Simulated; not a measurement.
# AlPO4 (P3_121): P_Al, q = 0, part 2 of 2

How does the lattice of AlPO4 (P3_121) respond to P_Al at charge 0, and which states lie at the filling edge? The model is a cell of 72 host atoms with 1 Al taken out and 1 P put in.

Plane-wave PAW DFT, PBEsol; relaxation and single points of a defect supercell.

So far: The structure; Relaxing the atoms, PBEsol.

## (2) Relaxing the atoms, PBEsol (continued)

Level of this step: plane-wave PAW DFT, PBEsol; relaxation of all atoms of a defect supercell.

Relaxation path:

```
step  energy less that of the first step (eV)  largest force component (eV/Å)
   1                                   0.0000                          4.4819
   2                                  -1.8859                          2.9392
   3                                  -3.0111                          1.0652
   4                                  -3.2816                          1.0685
   5                                  -3.5949                          0.5103
   6                                  -3.7847                          0.7988
   7                                  -3.9280                          0.6988
   8                                  -4.1929                          0.4660
   9                                  -4.3598                          0.5113
  10                                  -4.5358                          0.2859
  11                                  -4.6114                          0.4617
  12                                  -4.5959                          0.8185
  13                                  -4.6359                          0.1628
  14                                  -4.6475                          0.0600
  15                                  -4.6487                          0.0834
  16                                  -4.6497                          0.0439
  17                                  -4.6505                          0.0875
  18                                  -4.6514                          0.0464
  19                                  -4.6515                          0.0347
  20                                  -4.6515                          0.0034
```

Relaxation step 12 was tried and not accepted.

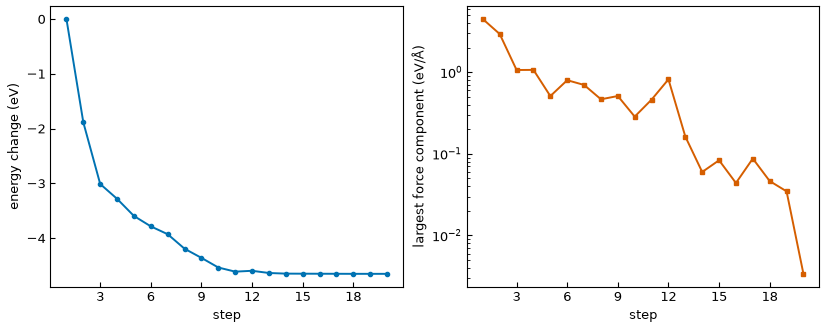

Energy and largest force along the relaxation.

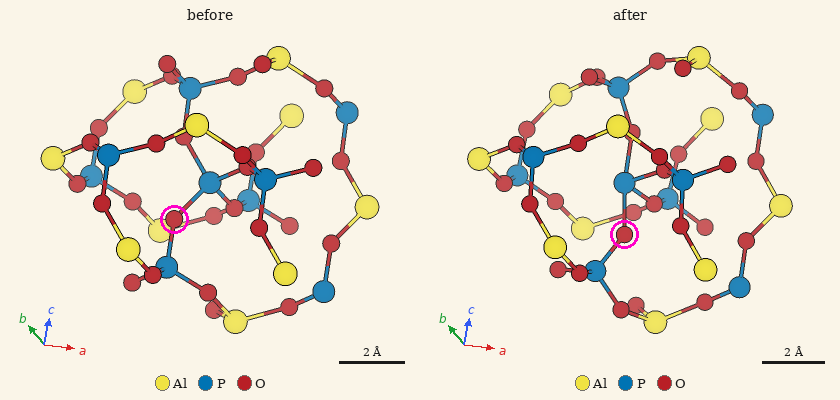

Before and after: the atoms that start within 5 Å of the centre. O52, which moves most, is ringed if it is among them.

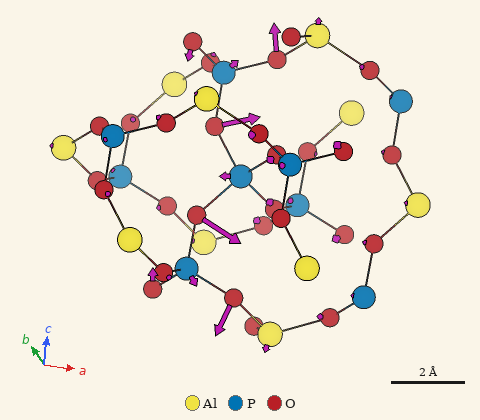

Displacements in the relaxation from the typed sites near the centre, exaggerated, the mean shift taken out; the longest in the cell stands for 1.01 Å.

The atoms that moved most (Å, from the sites as typed, ahead of the random displacement, the mean shift of all atoms taken out):

```csv
atom,dx,dy,dz,length
O52,0.917,-0.354,-0.249,1.014
O67,0.781,0.360,0.137,0.871
O43,-0.209,-0.425,-0.591,0.757
O64,-0.161,0.379,0.500,0.648
O15,-0.043,0.123,0.283,0.312
O72,-0.024,-0.136,-0.244,0.281
O48,0.101,0.039,-0.256,0.278
P41,0.165,-0.165,-0.131,0.268
```

The largest force component ends at 0.0034 eV/Å, within the tolerance of 0.02 eV/Å. The energy fell by 4.65 eV, counted from the randomly displaced start.

Neighbours of P55 at the end:

| atom | distance (Å) |
| --- | --- |
| O65 | 1.709 |
| O44 | 1.718 |
| O52 | 1.845 |
| O67 | 1.859 |
| P42 | 3.116 |
| P23 | 3.117 |
| P41 | 3.166 |
| P60 | 3.219 |

## (3) Single point on the relaxed structure

Defect states can disperse in a cell of this size, so the energy is taken again at a 2×2×2 shifted mesh, on the relaxed structure. This run also reports how far each state near the gap is spread.

The sampling is now a 2×2×2 shifted mesh.

Contents of q0.point/input.yaml:

```yaml
crystal:
  checkpoint: "../q0.relax.run"
  host: checkpoint
basis:
  ecutwfc: 420
  xc_grid: 2
hamiltonian:
  xc: pbesol
kpoints:
  mp_grid: { grid: [2, 2, 2], shift: [0.5, 0.5, 0.5] }
scf:
  occupations: { method: fermi_dirac, width: 0.01 }
  max_iter: 100
output:
  forces: true
  eigenvalues: true
  charged_corrections:
    epsilon: [2.41, 2.41, 2.45]
    static_epsilon: 4.71
    defect_position: [0.733586, 0.5, 0.333333]
  eigenstates: { localisation: true }
  populations: true
  band_densities: [{ bands: [v1, v1] }, { bands: [c1, c1] }]
  write_density: true
  write_potential: true
  volumetric_format: npy
  elf: true
checkpoint:
  read: "../q0.relax.run"
  write: "../q0.point.run"
  compress: false
  write_wavefunctions: false
  write_every: 100000
```

Started as:

```console
$ dft run input.yaml --threads 4 --pin off --max-ram 7536MiB --backend cpu --events-out ev --progress --plain --runs-dir out
```

Numbers of over 12 decimals in the logs are rounded to 6 here.

What it wrote:

```text
[...]
crystal.checkpoint: the structure is that of <dir>, a `relax` run, at its step 20: its result, under pbesol at a charge of 0 e; 72 atoms read, 0 with a starting moment; crystal.structure_sha256 for this input is
[...]
Crystal: 72 atoms, lattice volume = 946.487 Å³
Basis set: ecut = 420 eV, 18493 PW (Γ), exchange–correlation on 144×144×150 points (8 copies of the dense FFT grid, shifted against one another)
Bands: 265, of which v1, the nominal top of the filled ones, is band 193 counted from 1 (192 counted from 0)
Symmetry: 1 space group operations
[...]
k-points: 4 of 8 (time reversal used)
[...]
Stability of the state it starts from, as read at its close in the unpolarized treatment: not read negative (Ritz values of 1 − χ₀K, real part plus size of imaginary part, from 1.0 to 1.3, by its mixing steps under no symmetry)
[...]
iter 1 solved again at ethr=7.02e-8 eV; its pass at ethr=3.10e-3 eV (dr2=2.71e-4 eV) is discarded
[...]
SCF iter   5: F=-42375.296736 eV  HF=-42375.296736 eV  |F-HF|=2.86e-9  |Δ(HF+E_count)|=   3.92e-8  Δρ=2.94e-6  dr2=7.69e-8  ethr=2.59e-11  ⟨swp⟩=16.5  Hψ=7425  notcnv=0
SCF 1 converged in 5 iterations: F = -42375.296736 eV  dr2 = 7.69e-8
[...]
SCF converged after 5 iterations
Free energy (F): -42375.296736 eV
[...]
Internal energy: -42375.296736 eV  (E = F + TS)
E sigma→0 (E₀):  -42375.296736 eV
Fermi energy:    5.963774 eV
[...]
--- Forces (eV/Å), atoms counted from 1 ---
  atom   1  Al    -0.00590556    -0.00709439    -0.00512408
  atom   2  Al    -0.00192980    -0.00133369     0.00040704
  [... 20 atoms left out ...]
  atom  23  P      0.00007343    -0.01757437     0.00303820
  [... 17 atoms left out ...]
  atom  41  P     -0.00178977    -0.00733078     0.01539154
  atom  42  P      0.00274702    -0.00271006     0.00048923
  [... 1 atom left out ...]
  atom  44  O     -0.00149208    -0.00047967    -0.00280148
  [... 4 atoms left out ...]
  atom  49  O     -0.00063025    -0.00046675     0.00094344
  [... 2 atoms left out ...]
  atom  52  O     -0.01569889    -0.00344498     0.01227281
  [... 2 atoms left out ...]
  atom  55  P      0.00157589    -0.00154383     0.00183080
  [... 4 atoms left out ...]
  atom  60  P     -0.00322008     0.00736123     0.00710099
  [... 4 atoms left out ...]
  atom  65  O      0.01926228     0.02868843    -0.01935492
  [... 1 atom left out ...]
  atom  67  O      0.00327224    -0.01070240    -0.01077262
  [... 5 atoms left out ...]
  max |Σ_I F_I| component: 1.09e-4 eV/Å
--- Band table (eV) ---
[...]
[... further k-points left out ...]
--- Löwdin populations: 72 sites ---
  site symbol       q [e]
     0     Al      1.6067
     1     Al      1.6090
  [... 20 atoms left out ...]
    22      P      2.7774
  [... 17 atoms left out ...]
    40      P      2.7987
    41      P      2.7800
  [... 1 atom left out ...]
    43      O      6.6890
  [... 4 atoms left out ...]
    48      O      6.7794
  [... 2 atoms left out ...]
    51      O      6.7415
  [... 2 atoms left out ...]
    54      P      3.7192
  [... 4 atoms left out ...]
    59      P      2.7970
  [... 4 atoms left out ...]
    64      O      6.6875
  [... 1 atom left out ...]
    66      O      6.7502
  [... 5 atoms left out ...]
  spilling = 0.014836 (of n_electrons = 386.000000)
--- Band densities, each state counted as filled ---
  window                                       electrons  max residual (eV)  cut levels
  bands: [v1, v1]                               2.000000             2.5e-9           0
  bands: [c1, c1]                               2.000000             3.0e-4           0
```

The job ended after 52 s (4 threads of Intel Xeon 6975P-C (Granite Rapids), shared host; peak memory 4.5 GiB; 3.3 min of CPU time).

In the SCF lines HF is the Harris–Foulkes energy and dr2 the Hartree energy of the density residual, in eV; the loop may stop once dr2 is under the threshold and the program's other checks hold. Hψ counts applications of the Hamiltonian.

Under PBEsol at a 2×2×2 shifted mesh the largest force component on this structure is 0.03 eV/Å.

States next to the filling edge at the first k-point, on the run's own zero (eigenstates.tsv). The participation number counts the atoms that a state is spread over, of 72; bands count from 0.

```
spin  band  energy (eV)  occupation  participation  largest share on  share
both   187        1.948        2.00           37.8               O36   0.06
both   188        1.993        2.00           34.6               O17   0.05
both   189        2.014        2.00           25.8               O43   0.08
both   190        2.069        2.00            8.8               O52   0.26
both   191        2.144        2.00            8.2               O67   0.27
both   192        3.833        2.00            4.4               P55   0.39
both   193        8.311        0.00            4.4               P55   0.45
both   194        8.502        0.00           62.9               P55   0.04
both   195        8.950        0.00           26.5               P55   0.15
both   196        9.262        0.00           38.7               P55   0.10
both   197        9.331        0.00           47.5               P55   0.06
```

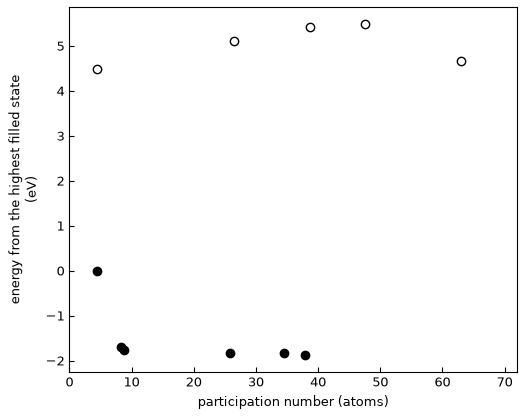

States next to the filling edge at the first k-point: energy against spread. Filled marks are occupied, open marks empty.

Under PBEsol at the first k-point of a 2×2×2 shifted mesh, the highest filled state is spread over 4 of 72 atoms, and the lowest empty one, 4.48 eV above it, is spread over 4 of 72 atoms.

Löwdin populations of the atoms near the centre, and their excess over far atoms of the same element, which can also hold differences between inequivalent host sites (the log counts sites from 0):

```csv
atom,distance from the centre (Å),electrons,excess
P55,0.27,3.719,0.945
O44,1.54,6.689,-0.099
O65,1.56,6.688,-0.101
O67,1.84,6.750,-0.038
O52,1.87,6.742,-0.047
P42,2.97,2.780,0.006
P23,2.99,2.777,0.003
P60,3.24,2.797,0.023
```

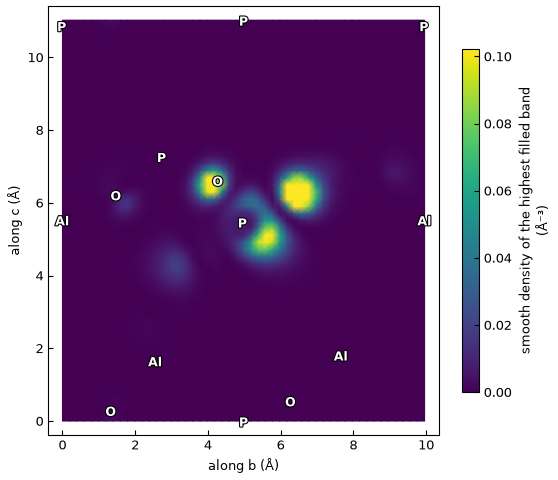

Smooth density of the highest filled band in the bc plane at fractional x = 0.734, through the centre, with atoms of Al and P and O within 0.45 Å of it.

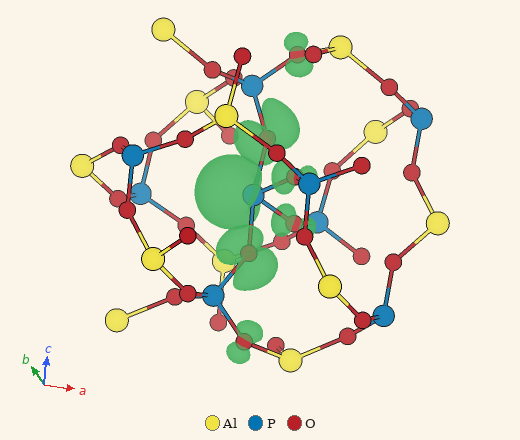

Surface of smooth density of the highest filled band = 0.045 Å⁻³, which holds about 70 % of the integral of its size. Atoms within 5.5 Å of the centre are drawn.

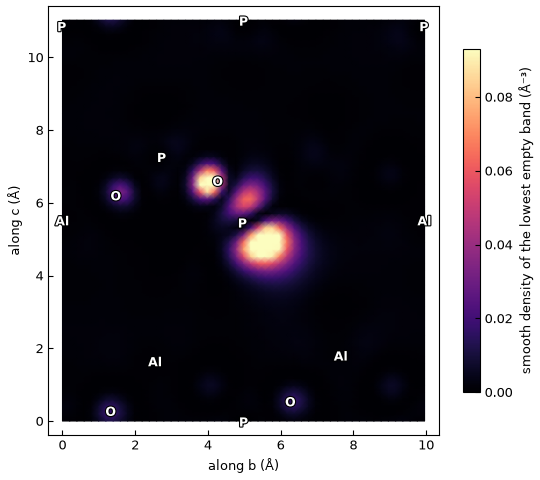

Smooth density of the lowest empty band in the bc plane at fractional x = 0.734, through the centre, with atoms of Al and P and O within 0.45 Å of it.

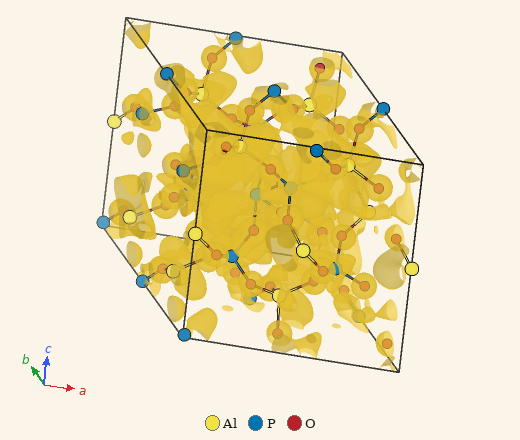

Surface of smooth density of the lowest empty band = 0.0016 Å⁻³, which holds about 70 % of the integral of its size. Bonds to atoms that aren't drawn are left out.

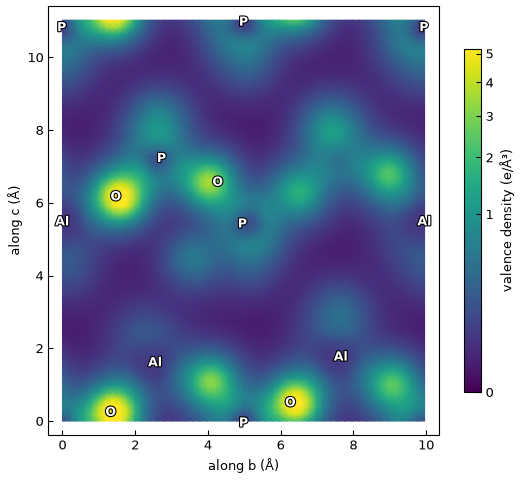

Valence density in the bc plane at fractional x = 0.734, through the centre, with atoms of Al and P and O within 0.45 Å of it. It is the smooth field of the valence electrons, not physical close to the nuclei. The colour scale is stretched toward low values.

## (4) What came out

| Item | Value |
| --- | --- |
| charge | 0 |
| total moment | none, the run has no spin polarisation |
| energy gained in the first finished relaxation of this state as set up | 4.65 eV, from the randomly displaced start |
| largest displacement from the ideal sites | 1.01 Å |
| neighbours of P55 | O 1.71, O 1.72, O 1.85, O 1.86, P 3.12, P 3.12, P 3.17 Å |
| move of P55 off its site | 0.26 Å |
| highest filled state at the first k-point | spread over 4 of 72 atoms |
| lowest empty state at the first k-point | 4.48 eV above it, spread over 4 of 72 atoms |

In words: At charge 0 the cell relaxes by 4.65 eV from its start (a figure that depends in part on that start) in its first finished relaxation; after the last one (PBEsol) atoms stand up to 1.01 Å from the ideal sites; at the first k-point the highest filled state is spread over 4 of 72 atoms and the lowest empty one lies 4.48 eV above it. The energy fell by 4.652 eV from the randomly displaced start; against the sites as typed, O52 ends farthest off, by 1.01 Å, once the mean shift is taken out. Keep in mind: PBEsol makes the gap too small and tends to spread out bound carriers.

[Logs are printed without paths, hosts, clocks, repeated set-up lines and the standing remarks that a program may print on its own settings, such as how far it seeks lower states.]

[Hosts, paths, dates, database ids (printed as entryN), source tags and the programs' standing remarks are cut or masked in the printed files.]

[A defect's name tells the site on which it was built; relaxed atoms can leave that site.]

[For some hosts the program warned that the k-mesh of the response run may be too coarse for force constants and the static dielectric constant; such warnings are not shown here.]
